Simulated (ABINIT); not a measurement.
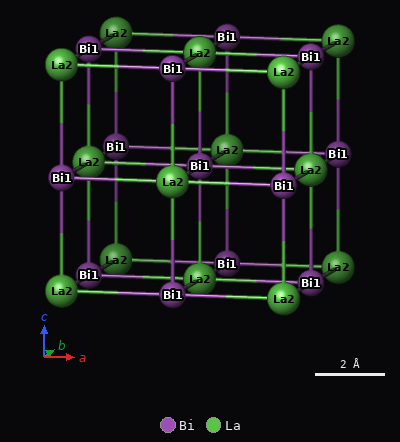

*The input geometry (ball-and-stick view of the cell 4 times as large as that of the calculation, set on its symmetry axes, seen slightly off an axis; atoms are numbered from 1 in the order of the input). An atom can appear more than once, as a periodic image.*

Near neighbours in the periodic cell (some may lie outside the picture): Bi has 6 La at 3.33 Å; La has 6 Bi at 3.33 Å.

LaBi: positron calculation (part 1 of 2)

System: LaBi (Fm-3m, 2 atoms in the cell).
Method: Kohn-Sham DFT of a periodic cell, PBEsol, JTH PAW PBE v2.0, no spin polarisation (ABINIT 10.8.3).

The structure derives from an entry of the Crystallography Open Database. The geometry was changed: volume scaled by 1.04.

**The input**
```
# Datasets
ndtset 2

# Pseudopotentials
pp_dirpath "./"
pseudos "Bi.GGA_PBE-JTH.xml, La.GGA_PBE-JTH.xml"

# Structure
acell 3*1.0
rprim
     0.0000000000     6.2846541281     6.2846541281
     6.2846541281     0.0000000000     6.2846541281
     6.2846541281     6.2846541281     0.0000000000
ntypat 2
znucl 83 57
natom 2
typat 1 2
chkprim 0
chksymtnons 0
tolsym 1.0e-6
xred
            1/2            1/2            1/2
            0.0            0.0            0.0

# Plane-wave basis
ecut 598.650497 eV
pawecutdg 44.0

# Exchange and correlation
ixc -116133

# SCF cycle
nstep 80

# Output
iomode 3
prteig 0
prtebands 0
prtwf 0

# Dataset 1: electrons
kptopt1 1
ngkpt1 5 5 5
nshiftk1 1
shiftk1 0.0 0.0 0.0
nband1 20
occopt1 4
tsmear1 0.00734986
tolvrs1 1.0e-10
prtden1 1

# Dataset 2: positron in the electrons' density
positron2 1
ixcpositron2 1
getden2 1
kptopt2 0
nkpt2 1
kpt2 0.0 0.0 0.0
nband2 1
occopt2 2
occ2 1.0
posocc2 1.0
toldfe2 1.0e-7
nline2 10
nnsclo2 2
optforces2 0
optstress2 0
prtden2 0
```

Run as:
```bash
abinit run.abi > log 2>&1
```

**The program's output**
```
.Version 10.8.3 of ABINIT
 DATASET    1 : space group Fm -3 m (#225); Bravais cF (face-center cubic)
================================================================================
 Values of the parameters that define the memory need for DATASET  1.
     intxc =       0    ionmov =       0      iscf =      17    lmnmax =      32
     lnmax =       8     mgfft =      40  mpssoang =       4    mqgrid =    3001
     natom =       2  nloc_mem =       2    nspden =       1   nspinor =       1
    nsppol =       1      nsym =      48    n1xccc =       1    ntypat =       2
    occopt =       4   xclevel =       2
       mpw =        2455          nfft =       64000          nkpt =          10
 PAW method is used; the additional fine FFT grid is defined by:
   mgfftf=        54    nfftf =    157464
================================================================================
================================================================================

 DATASET    2 : space group Fm -3 m (#225); Bravais cF (face-center cubic)
================================================================================
 Values of the parameters that define the memory need for DATASET  2.
     intxc =       0    ionmov =       0      iscf =      17    lmnmax =      32
     lnmax =       8     mgfft =      40  mpssoang =       4    mqgrid =    3001
     natom =       2  nloc_mem =       2    nspden =       1   nspinor =       1
    nsppol =       1      nsym =      48    n1xccc =       1    ntypat =       2
    occopt =       2   xclevel =       2
       mpw =        1223          nfft =       64000          nkpt =           1
 PAW method is used; the additional fine FFT grid is defined by:
   mgfftf=        54    nfftf =    157464
================================================================================
================================================================================

--------------------------------------------------------------------------------
------------- Echo of variables that govern the present computation ------------
--------------------------------------------------------------------------------
 -outvars: echo values of preprocessed input variables --------
            acell      1.0000000000E+00  1.0000000000E+00  1.0000000000E+00 Bohr
              amu      2.08980370E+02  1.38905500E+02
          chkprim           0
      chksymtnons           0
             ecut      2.20000000E+01 Hartree
           getden1          0
           getden2          1
              ixc     -116133
           jdtset        1    2
           kptopt1          1
           kptopt2          0
         kptrlatt        5    0    0      0    5    0      0    0    5
          kptrlen1     4.44392155E+01
          kptrlen2     3.00000000E+01
            natom           2
            nband1         20
            nband2          1
           ndtset           2
            ngfft          40      40      40
          ngfftdg          54      54      54
             nkpt1         10
             nkpt2          1
            nline1          4
            nline2         10
           nnsclo1          0
           nnsclo2          2
            nstep          80
             nsym          48
           ntypat           2
           occopt1          4
           occopt2          2
        optforces1          2
        optforces2          0
        optstress1          1
        optstress2          0
        pawecutdg      4.40000000E+01 Hartree
         positron1          0
         positron2          1
           prtden1          1
           prtden2          0
        prtebands           0
           prteig           0
            prtwf           0
            rprim      0.0000000000E+00  6.2846541281E+00  6.2846541281E+00
                       6.2846541281E+00  0.0000000000E+00  6.2846541281E+00
                       6.2846541281E+00  6.2846541281E+00  0.0000000000E+00
           shiftk1     0.00000000E+00  0.00000000E+00  0.00000000E+00
           shiftk2     5.00000000E-01  5.00000000E-01  5.00000000E-01
          spgroup         225
           toldfe1     0.00000000E+00 Hartree
           toldfe2     1.00000000E-07 Hartree
           tolsym      1.00000000E-06
           tolvrs1     1.00000000E-10
           tolvrs2     0.00000000E+00
           tsmear1     7.34986000E-03 Hartree
           tsmear2     1.00000000E-02 Hartree
            typat      1  2
           useylm           1
           xangst      3.3256957407E+00  3.3256957407E+00  3.3256957407E+00
                       0.0000000000E+00  0.0000000000E+00  0.0000000000E+00
            xcart      6.2846541281E+00  6.2846541281E+00  6.2846541281E+00
                       0.0000000000E+00  0.0000000000E+00  0.0000000000E+00
             xred      5.0000000000E-01  5.0000000000E-01  5.0000000000E-01
                       0.0000000000E+00  0.0000000000E+00  0.0000000000E+00
            znucl       83.00000   57.00000

================================================================================

 chkinp: Checking input parameters for consistency, jdtset=   1.

 chkinp: Checking input parameters for consistency, jdtset=   2.

================================================================================
== DATASET  1 ==================================================================

--- !DatasetInfo
iteration_state: {dtset: 1, }
dimensions: {natom: 2, nkpt: 10, mband: 20, nsppol: 1, nspinor: 1, nspden: 1, mpw: 2455, }
cutoff_energies: {ecut:  22.0, pawecutdg:  44.0, }
electrons: {nelect:   2.60000000E+01, charge:   0.00000000E+00, occopt:   4.00000000E+00, tsmear:   7.34986000E-03, }
meta: {optdriver: 0, ionmov: 0, optcell: 0, iscf: 17, paral_kgb: 0, }
...

 Real(R)+Recip(G) space primitive vectors, cartesian coordinates (Bohr,Bohr^-1):
 R(1)=  0.0000000  6.2846541  6.2846541  G(1)= -0.0795589  0.0795589  0.0795589
 R(2)=  6.2846541  0.0000000  6.2846541  G(2)=  0.0795589 -0.0795589  0.0795589
 R(3)=  6.2846541  6.2846541  0.0000000  G(3)=  0.0795589  0.0795589 -0.0795589
 Unit cell volume ucvol=  4.9644843E+02 bohr^3
 Angles (23,13,12)=  6.00000000E+01  6.00000000E+01  6.00000000E+01 degrees

 Coarse grid specifications (used for wave-functions):

 getcut: wavevector=  0.0000  0.0000  0.0000  ngfft=  40  40  40
         ecut(hartree)=     22.000   => boxcut(ratio)=   2.13151

 Fine grid specifications (used for densities):

 getcut: wavevector=  0.0000  0.0000  0.0000  ngfft=  54  54  54
         ecut(hartree)=     44.000   => boxcut(ratio)=   2.03542

--- Pseudopotential description ------------------------------------------------
- pspini: atom type   1  psp file is ./Bi.GGA_PBE-JTH.xml
 Pseudopotential format is: paw10
 basis_size (lnmax)=  6 (lmn_size= 18), orbitals=   0   0   1   1   2   2
 Spheres core radius: rc_sph= 2.41230754
 Shapefunction is BESSEL type: shapef(r,l)=aa(1,l)*jl(q(1,l)*r)+aa(2,l)*jl(q(2,l)*r)
 Radius for shape functions =  2.20555141
 Compensation charge density is not taken into account in XC energy/potential

- pspini: atom type   2  psp file is ./La.GGA_PBE-JTH.xml
 Pseudopotential format is: paw10
 basis_size (lnmax)=  8 (lmn_size= 32), orbitals=   0   0   1   1   2   2   3   3
 Spheres core radius: rc_sph= 2.51647158
 Shapefunction is SIN type: shapef(r)=[sin(pi*r/rshp)/(pi*r/rshp)]**2
 Radius for shape functions =  1.95079210
 Compensation charge density is not taken into account in XC energy/potential

   2.37936808E+03                                ecore*ucvol(ha*bohr**3)
--------------------------------------------------------------------------------

================================================================================

--- !BeginCycle
iteration_state: {dtset: 1, }
solver: {iscf: 17, nstep: 80, nline: 4, wfoptalg: 10, }
tolerances: {tolvrs: 1.00E-10, }
...

     iter   Etot(hartree)      deltaE(h)  residm     nres2
 ETOT  1  -101.55897950142    -1.016E+02 3.141E+00 6.808E+01
 ETOT  2  -104.61036479208    -3.051E+00 4.747E-01 5.214E+01
 ETOT  3  -104.39950580426     2.109E-01 1.729E-02 1.852E+01
 ETOT  4  -104.32278520541     7.672E-02 2.650E-02 5.442E+00
 ETOT  5  -104.30769948030     1.509E-02 2.929E-02 2.536E+00
 ETOT  6  -104.29378911916     1.391E-02 1.955E-02 8.463E-03
 ETOT  7  -104.29416757975    -3.785E-04 3.600E-02 9.267E-03
 ETOT  8  -104.29412256680     4.501E-05 2.496E-03 1.350E-03
 ETOT  9  -104.29413427519    -1.171E-05 1.145E-02 1.855E-03
 ETOT 10  -104.29412670664     7.569E-06 3.710E-03 2.717E-04
 ETOT 11  -104.29412597111     7.355E-07 7.990E-03 2.404E-05
 ETOT 12  -104.29412589446     7.665E-08 8.645E-03 1.670E-06
 ETOT 13  -104.29412589587    -1.408E-09 4.816E-03 1.222E-06
 ETOT 14  -104.29412589052     5.344E-09 7.160E-03 9.313E-08
 ETOT 15  -104.29412589051     8.228E-12 2.312E-03 1.187E-08
 ETOT 16  -104.29412589051     2.586E-12 1.930E-03 1.110E-09
 ETOT 17  -104.29412589053    -1.418E-11 5.023E-04 1.781E-10
 ETOT 18  -104.29412589052     1.251E-12 5.032E-04 2.353E-11

 At SCF step   18       nres2   =  2.35E-11 < tolvrs=  1.00E-10 =>converged.

 Cartesian components of stress tensor (hartree/bohr^3)
  sigma(1 1)=  6.42754921E-05  sigma(3 2)=  0.00000000E+00
  sigma(2 2)=  6.42754921E-05  sigma(3 1)=  0.00000000E+00
  sigma(3 3)=  6.42754921E-05  sigma(2 1)=  0.00000000E+00

--- !ResultsGS
iteration_state: {dtset: 1, }
comment   : Summary of ground state results
lattice_vectors:
- [  0.0000000,   6.2846541,   6.2846541, ]
- [  6.2846541,   0.0000000,   6.2846541, ]
- [  6.2846541,   6.2846541,   0.0000000, ]
lattice_lengths: [   8.88784,    8.88784,    8.88784, ]
lattice_angles: [ 60.000,  60.000,  60.000, ] # degrees, (23, 13, 12)
lattice_volume:   4.9644843E+02
convergence: {deltae:  1.251E-12, res2:  2.353E-11, residm:  5.032E-04, diffor: null, }
etotal    :  -1.04294126E+02
entropy   :   0.00000000E+00
fermie    :   1.65053185E-01
cartesian_stress_tensor: # hartree/bohr^3
- [  6.42754921E-05,   0.00000000E+00,   0.00000000E+00, ]
- [  0.00000000E+00,   6.42754921E-05,   0.00000000E+00, ]
- [  0.00000000E+00,   0.00000000E+00,   6.42754921E-05, ]
pressure_GPa:  -1.8911E+00
xred      :
- [  5.0000E-01,   5.0000E-01,   5.0000E-01, Bi]
- [  0.0000E+00,   0.0000E+00,   0.0000E+00, La]
cartesian_forces: # hartree/bohr
- [ -0.00000000E+00,  -0.00000000E+00,  -0.00000000E+00, ]
- [ -0.00000000E+00,  -0.00000000E+00,  -0.00000000E+00, ]
force_length_stats: {min:   0.00000000E+00, max:   0.00000000E+00, mean:   0.00000000E+00, }
...

 Integrated electronic density in atomic spheres:
 ------------------------------------------------
 Atom  Sphere_radius  Integrated_density
    1        2.41231         12.31428852
    2        2.51647          7.85120890

================================================================================

 ----iterations are completed or convergence reached----

 Mean square residual over all n,k,spin=   51.825E-07; max=  50.323E-05
 reduced coordinates (array xred) for    2 atoms
       0.500000000000      0.500000000000      0.500000000000
       0.000000000000      0.000000000000      0.000000000000
 rms dE/dt=  0.0000E+00; max dE/dt=  0.0000E+00; dE/dt below (all hartree)
    1       0.000000000000      0.000000000000      0.000000000000
    2       0.000000000000      0.000000000000      0.000000000000

 cartesian coordinates (angstrom) at end:
    1      3.32569574074179     3.32569574074179     3.32569574074179
    2      0.00000000000000     0.00000000000000     0.00000000000000

 cartesian forces (hartree/bohr) at end:
    1     -0.00000000000000    -0.00000000000000    -0.00000000000000
    2     -0.00000000000000    -0.00000000000000    -0.00000000000000
 frms,max,avg= 0.0000000E+00 0.0000000E+00   0.000E+00  0.000E+00  0.000E+00 h/b
```

Time and hardware: the ABINIT run behind this (2 atoms in its input) took 22 s (wall time) on one thread of Intel Xeon 6975P-C (Granite Rapids). The host was shared, so the time is rough.
